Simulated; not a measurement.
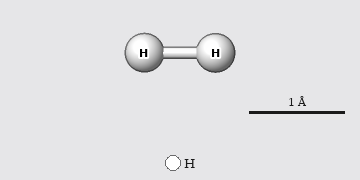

Fig. 1: The starting structure (ball-and-stick view, seen on its broad side).

# Run report: H₂, geometry relaxation

- system: H₂
- method: RKS PBE0-D4/def2-TZVP

## The input
```yaml
crystal:
  periodic: [false, false, false]
  atoms:
    - {symbol: H, position_ang: [0.047667, -1.582685, 2.034083]}
    - {symbol: H, position_ang: [0.111215, -2.018529, 1.429492]}
basis:
  gaussian: {orbitals: def2-TZVP}
hamiltonian: {xc: pbe0, dispersion: d4}
relax: {f_tol: 0.005, max_steps: 200}
```

Hardware: 2 threads of Arm Neoverse V2, 23 GiB of memory available, shared host.

Run as:
```bash
dft run in.yaml --threads 2 --pin off --events-out ev --progress --plain --max-ram 4352MiB
```

## What the program printed
```
Functional definition: PBE0
  name "PBE0"
  cite "Adamo & Barone, J. Chem. Phys. 110, 6158 (1999) doi:10.1063/1.478522"
  cite "Perdew, Burke & Ernzerhof, Phys. Rev. Lett. 77, 3865 (1996) doi:10.1103/PhysRevLett.77.3865"
  parent pbe
  parameter a = 0.25
  parameter kappa = 0.804
  parameter beta = 0.06672455060314922
  exchange = (1 - a)*pbe_x(kappa = kappa, mu = beta*pi^2/3) + a*exact_x
  correlation = pbe_c(beta = beta)
88 factors; their error is unknown
mean field evaluation 1: about -31.7048 eV, gradient 5.0e0 eV
mean field evaluation 2: about -31.7888 eV, gradient 7.3e-1 eV
mean field evaluation 4: about -31.7886 eV, gradient 6.0e-2 eV
mean field evaluation 8: about -31.7886 eV, gradient 1.7e-5 eV
mean field -31.78858720 eV, -1.1682090327 hartree, gradient 1.7e-5 eV, S^2 0.000000; 0 other end points of the search recorded, 0 dependent functions left out
the calculation of the forces begins
reference -31.78860308 eV, -1.1682096161 hartree; 1, 1 occupied and 11, 11 virtual orbitals, 88 factors
relax step   1: F+E_penalty+E_count = -31.79019439 eV  Δ(F+E_penalty+E_count) = +0.000e0 eV  max|allowed force component| = 5.512e-2 eV/Å  Δτ_max = 0.0000 Å  (15 SCF iters, accepted)
these checks for a lower state are left out or cut short: starts, cluster_reference, orbital_swaps, neighbouring_geometries, increment
88 factors; their error is unknown
mean field evaluation 16: about -31.7887 eV, gradient 7.8e-6 eV
mean field -31.78865271 eV, -1.1682114400 hartree, gradient 7.8e-6 eV, S^2 0.000000; 0 other end points of the search recorded, 0 dependent functions left out
the calculation of the forces begins
reference -31.78866857 eV, -1.1682120230 hartree; 1, 1 occupied and 11, 11 virtual orbitals, 88 factors
relax step   2: F+E_penalty+E_count = -31.79025926 eV  Δ(F+E_penalty+E_count) = -6.487e-5 eV  max|allowed force component| = 1.249e-3 eV/Å  Δτ_max = 0.0009 Å  (14 SCF iters, accepted)
88 factors; their error is unknown
mean field -31.78865271 eV, -1.1682114400 hartree, gradient 7.9e-6 eV, S^2 0.000000; 1 other end points of the search recorded, 0 dependent functions left out
the calculation of the forces begins
reference -31.78866857 eV, -1.1682120230 hartree; 1, 1 occupied and 11, 11 virtual orbitals, 88 factors
Total energy: -31.79027513 eV, -1.1682710627 hartree
Atom 0 at     0.047746    -1.583226     2.033333 Å, force     0.000131    -0.000900    -0.001249 eV/Å
Atom 1 at     0.111136    -2.017988     1.430242 Å, force    -0.000131     0.000900     0.001249 eV/Å
Dipole moment:    -0.000000     0.000000     0.000000 e Å
```

## Trajectory as extended XYZ (Å, eV, eV/Å), 2 frames, from step=1 to step=2
```
2
Properties=species:S:1:pos:R:3:forces:R:3 step=1 energy=-31.79019
H     0.0477   -1.5827    2.0341    0.0058  -0.0397  -0.0551
H     0.1112   -2.0185    1.4295   -0.0058   0.0397   0.0551
2
Properties=species:S:1:pos:R:3:forces:R:3 step=2 energy=-31.79026
H     0.0477   -1.5832    2.0333    0.0001  -0.0009  -0.0012
H     0.1111   -2.0180    1.4302   -0.0001   0.0009   0.0012
```

## Key numbers

```tsv
quantity	value
outcome	converged
total energy	−31.7903 eV
mean-field energy	−31.7887 eV
dispersion energy	−0.0016 eV
SCF solution under orbital rotations	stable
largest force (length of the vector) at the end	0.002 eV/Å
dipole moment	0.00 D
peak memory	0.41 GiB
```

Time and hardware: the PBE0-D4/def2-TZVP relaxation behind this (2 atoms in its input) took 0.15 s on 2 threads of Arm Neoverse V2. The machine was shared with other jobs. The program was a development build.
